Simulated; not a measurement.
# Si2C (singlet): inputs that go wrong

2 inputs are run for Si2C (singlet) as typed; the log has to tell whether the result can be used and what must change.

Program: an electronic-structure code, Gaussian basis. Level of theory: the settings change from run to run. These are calculated values, not measurements.

12 further runs of the same task are left out: 3 that didn't finish, 9 set aside as unsound or not needed.

## (1) The geometry

The geometry is a PBE0/def2-TZVP stationary point (not a proven minimum).

3 atoms, charge 0, spin multiplicity 1.

Atoms are counted from 1 here; the program's logs count them from 0.

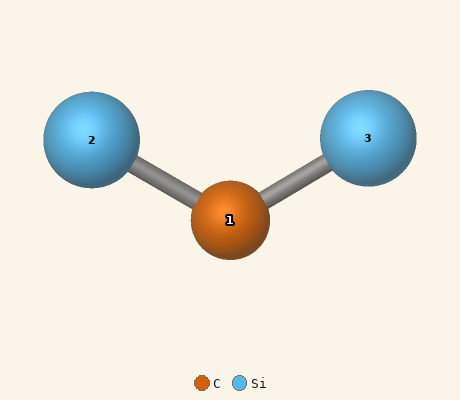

The geometry (carbon orange, silicon blue); atoms are numbered from 1 in the order of the file.

Geometry (Å):

```mol
CSi2
  3D, bonds by distance, orders not assigned

  3  2  0  0  0  0  0  0  0  0999 V2000
    0.0000   -0.7048    0.0000 C   0  0
    0.0000    0.1507    1.4572 Si  0  0
    0.0000    0.1507   -1.4572 Si  0  0
  1  2  8  0
  1  3  8  0
M  END
```

## (2) Attempt 1

Contents of in.yaml:

```yaml
crystal:
  periodic: [false, false, false]
  atoms:
    - {symbol: C, position_ang: [0.000000, -0.704755, 0.000000]}
    - {symbol: Si, position_ang: [0.000000, 0.150693, 1.457180]}
    - {symbol: Si, position_ang: [0.000000, 0.150693, -1.457180]}
basis:
  gaussian: {orbitals: 6-31G}
correlation: {active_space: {window: {electrons: 2, orbitals: 2}, places: [1, 2]}}
scf: {lower_state_search: full}
```

Started as:

```console
$ dft run in.yaml --threads 1 --pin off --events-out ev --progress --plain --max-ram 2393MiB
```

The program printed:

```text
Error: invalid value for `correlation.active_space`: name one of window, places and ras
```

Run time: 0.03 s. Hardware: 1 thread of Arm Neoverse V2, shared host.

Diagnosis: The run was refused. The active space is defined twice. Fix: keep one definition.

## (3) Attempt 2

Contents of in.yaml:

```yaml
crystal:
  periodic: [false, false, false]
  atoms:
    - {symbol: C, position_ang: [0.000000, -0.704755, 0.000000]}
    - {symbol: Si, position_ang: [0.000000, 0.150693, 1.457180]}
    - {symbol: Si, position_ang: [0.000000, 0.150693, -1.457180]}
basis:
  gaussian: {orbitals: cc-pVDZ}
correlation: {method: fic_mrcisd_q, electrons: valence, active_space: {window: {electrons: 2, orbitals: 2}, states: [{multiplicity: 1, irrep: E1u, weights: [1]}]}}
scf: {omitted_lower_state_checks: [cluster_reference]}
```

Same command.

The program printed:

```text
Functional definition: HF
  name "HF"
  cite "Fock, Z. Phys. 61, 126 (1930) doi:10.1007/BF01340294"
  parent pbe
  exchange = exact_x
  correlation = 0
these checks for a lower state are left out or cut short: cluster_reference
the irreps are read with x along [1.000, -0.000, 0.000], y along [0.000, 0.000, -1.000] and z along [0.000, 1.000, 0.000] of the geometry given
959 factors; integrals over basis functions are off by at most 1.3e-7 eV
mean field evaluation 1: about -16748.3790 eV, gradient 3.4e1 eV
mean field evaluation 2: about -16748.5841 eV, gradient 3.4e1 eV
mean field evaluation 4: about -16751.7680 eV, gradient 2.9e0 eV
mean field evaluation 8: about -16751.8235 eV, gradient 1.3e-1 eV
mean field -16751.82369791 eV, -615.6181661043 hartree, gradient 3.2e-6 eV, S^2 0.000000; 0 other end points of the search recorded, 0 dependent functions left out
reference -16751.82369791 eV, -615.6181661043 hartree; 17, 17 occupied and 33, 33 virtual orbitals, 959 factors
Error: the irrep E1u is not accepted for these orbitals, which take A1, B1, B2, A2, or 1 to 4
```

Run time: 0.6 s. Hardware: 1 thread of Arm Neoverse V2, shared host.

Diagnosis: The run stopped with an error. The symmetry label isn't in the molecule's group. Cure: name an irrep that the log lists.

## (4) How the runs ended

| attempt | level | ended | cause | time |
| --- | --- | --- | --- | --- |
| 1 | CASSCF(2,2)/6-31G | refused | the active space is defined twice | 0.03 s |
| 2 | MRCISD+Q(2,2)/cc-pVDZ | stopped by an error | the symmetry label isn't in the molecule's group | 0.6 s |

1 refused, 1 stopped by an error.
